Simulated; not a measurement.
WS$_{2}$

```xyz
9
Lattice="3.1830 0.0000 0.0000 -1.5915 2.7565 0.0000 0.0000 0.0000 28.5322" Properties=species:S:1:pos:R:3 pbc="T T T"
W     1.5915    0.9188   18.8110
W     0.0000    1.8377   25.2661
W     0.0000    1.8377   12.3933
S     1.5915    0.9188   26.8257
S     1.5915    0.9188   13.9531
S     0.0000    1.8377   20.3706
S     1.5915    0.9188   23.7060
S     1.5915    0.9188   10.8340
S     0.0000    1.8377   17.2514
```

Space group P3m1; a structure from a database of computed crystals, not necessarily the ambient phase.

Computed with DFT LDA, plane waves, PAW.

Core electrons are frozen (PAW), and the valence fields are smoothed inside the atomic spheres.

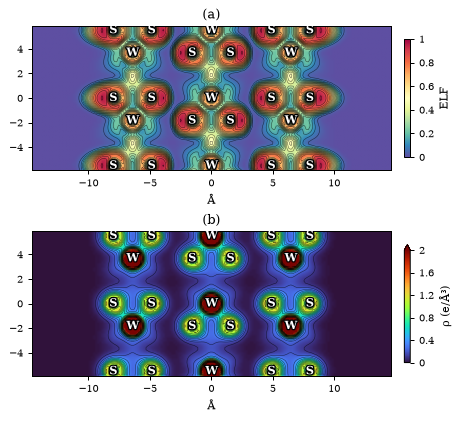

Figure 1. (a) electron localisation function; (b) valence charge density (pseudo) on the (110) plane of the conventional cell.

Question: What does the map show?

Answer:
- Atoms in the plane: W and S.
- W–S (2.41 Å): the density is about 0.63 e/Å³ at the midpoint; the ELF peaks at about 0.85 in the valence shell of S, 0.8 Å from its nucleus, and is about 0.50 at the midpoint.
- The density dies away to nearly zero in the voids.
- The features right at W lie inside the PAW spheres, where the map follows smoothed inner orbitals and isn't to be read closely.

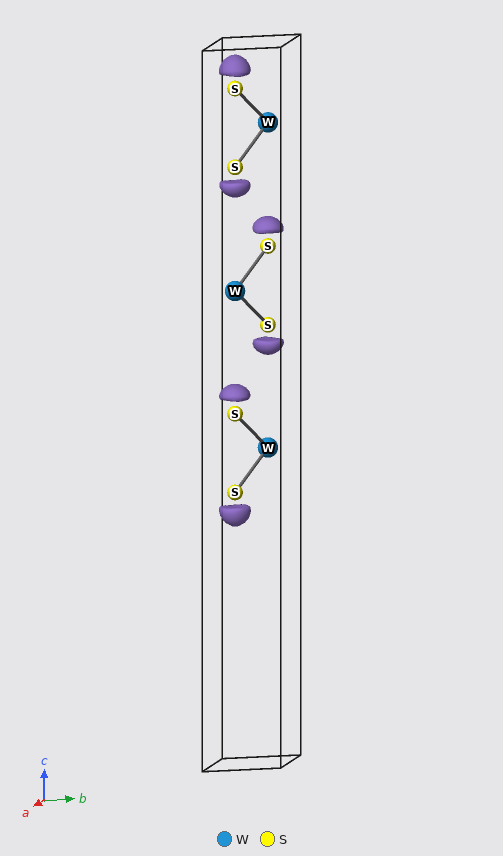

Figure 2. Isosurface of the ELF at 0.9 (purple), seen slightly off an axis. Core shells and regions of very low density are left out. Sticks mark near contacts.

Question: Where are the electrons localised?

Answer: At this value the surface marks out six lobes on S, pointing away from the bonds (lone pairs), counted in one cell of 9 atoms. Regions shared between cells count once.

The run behind this (9 atoms in its input) took 41 s of wall time on one thread of Arm Neoverse V1. The host was shared with other jobs. The program was a development build.
